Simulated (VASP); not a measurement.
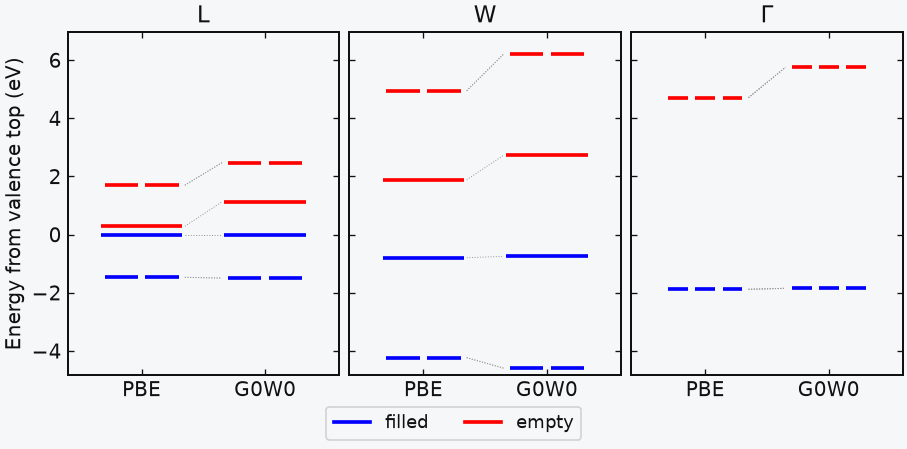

Levels at L, W and Γ in PBE and in G0W0, each set counted from its own valence top.

System: rocksalt PbSe, space group Fm-3m (No. 225), 2 atoms in the primitive cell; cubic a = 6.121 Å. Starting point: PBE, VASP PAW PBE potentials, release 64 (Pb_d_GW, Se_GW), no spin polarisation, no spin-orbit coupling, 4×4×4 k mesh, 450 eV cutoff, Gaussian smearing of 0.01 eV (VASP 6.6.1). Many-body step: G0W0 with GW iterations 1, cutoff of the response function 90 eV, frequency points 50 and empty bands 111.

What does G0W0 do to the gap?

Over the k points that were corrected, the smallest gap goes from 0.29 eV in PBE (direct at L) to 1.12 eV in G0W0 (direct at L), a change of +0.83 eV.

Is the correction a rigid shift of the empty levels?

Counted from the valence top, the lowest empty level moves by +0.83 eV at L, +0.84 eV at W and +1.05 eV at Γ; over the 8 points that were corrected the shifts run from +0.69 to +1.06 eV: a spread of 0.37 eV on a mean of 0.90 eV, so one scissor shift doesn't describe this level. The top filled level also moves against the valence top, by −0.19 eV at X.

What are the quasiparticle weights at the band edges?

The quasiparticle weight (renormalisation factor) lies between 0.80 and 0.84 for the top filled and first empty levels.

```
k point  PBE direct gap (eV)  G0W0 direct gap (eV)
      L                 0.29                  1.12
      W                 2.68                  3.48
      Γ                 6.59                  7.60
```

The k mesh is coarse (spacing up to 0.44 Å⁻¹), so the values aren't converged. Bands, screening cutoff and mesh are small and nothing is extrapolated, so the quasiparticle values aren't converged. Spin-orbit coupling is left out, which matters for Pb and Se. The cell was derived from a database entry in an earlier step, so it needn't be the measured one.

Timing: the VASP run behind this (2 atoms in its input) took 4.2 min (wall time) on one MPI rank of Intel Xeon Platinum 8259CL (Skylake/Cascade Lake). Command: `mpirun -np 1 vasp_std > vasp.out`. The host was shared with other jobs, which can slow a run.
